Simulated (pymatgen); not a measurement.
# How thermal motion changes the powder pattern of CaNi₂Si₂

CaNi₂Si₂, tetragonal, space group I4/mmm (No. 139); a = 3.987 Å and c = 9.672 Å. The lines were computed for Co Kα₁ radiation (1.7890 Å) by kinematic theory, once with the atoms at rest and then with B factors that average 0.54 Å², 1.09 Å² and 2.17 Å². Each pattern is scaled to its strongest line; the right panel compares each line with its height for atoms at rest, relative to the line at the lowest angle.

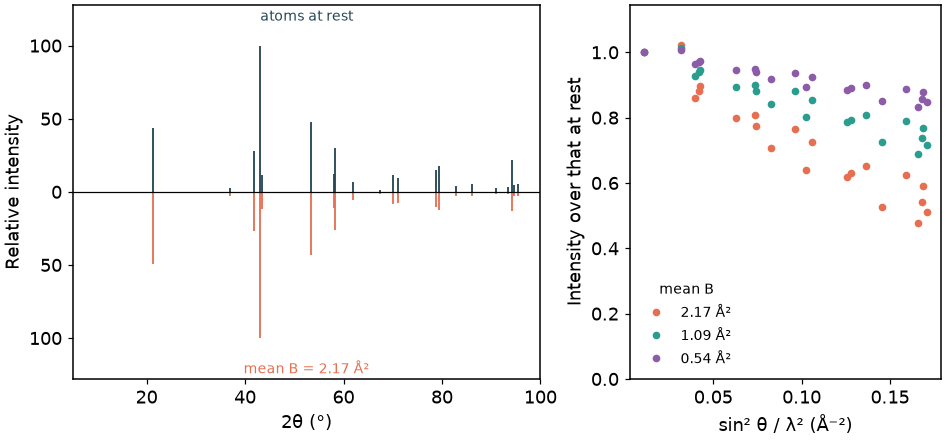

Thermal motion leaves every line where it is and weakens it by exp(−2B sin² θ/λ²), the more the higher the angle. (008) at 95.44°, the line at the highest angle that all runs share, keeps 51 % of its intensity when B averages 2.17 Å², measured against (002) at 21.32°. The formula with that mean B gives 50 %.

What the underlying runs cost (pymatgen, X-ray powder pattern, CaSi2Ni2): 4 runs, 1.2 to 1.3 s each, on 1 thread of Arm Neoverse V2, shared host.
